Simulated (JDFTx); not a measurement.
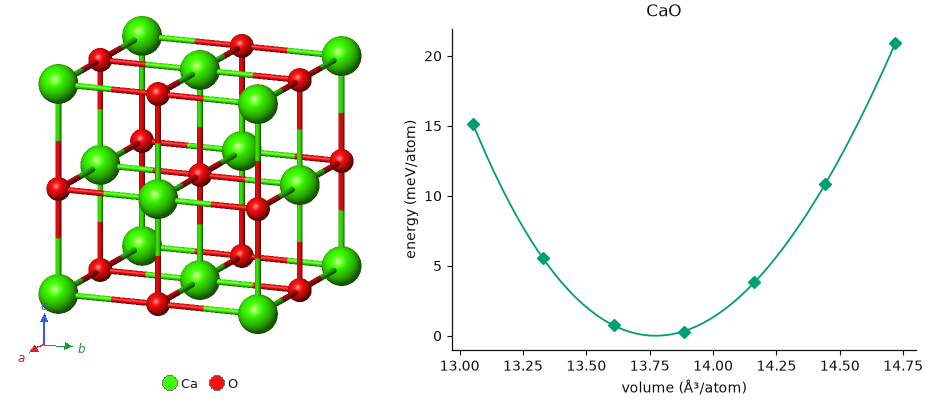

The figure shows the energy against volume for CaO, space group Fm-3m (No. 225). The conventional cell is drawn beside the plot.

Cell as given: a = 3.399 Å, b = 3.399 Å, c = 3.399 Å, α = 60.00°, β = 60.00°, γ = 60.00°; 2 atoms.

How it was computed, with JDFTx 1.7.0 (patched build): plane-wave DFT, no spin polarisation; energies at scaled volumes of the given cell, shape and fractions fixed, counted from the fit's minimum, third-order Birch-Murnaghan fit. Level: r2SCAN.

k mesh 8×8×8; occupations Fermi–Dirac; smearing width 0.05 eV; potentials SG15 PBE 1.2; wave cutoff 1088 eV; density cutoff 8708 eV.

Q: How stiff is the solid, and where is its volume at rest?

A: A third-order Birch–Murnaghan fit gives V0 = 13.77 Å³/atom, B0 = 117 GPa and B′ = 4.5.

Caveats: metagga forces on grid.
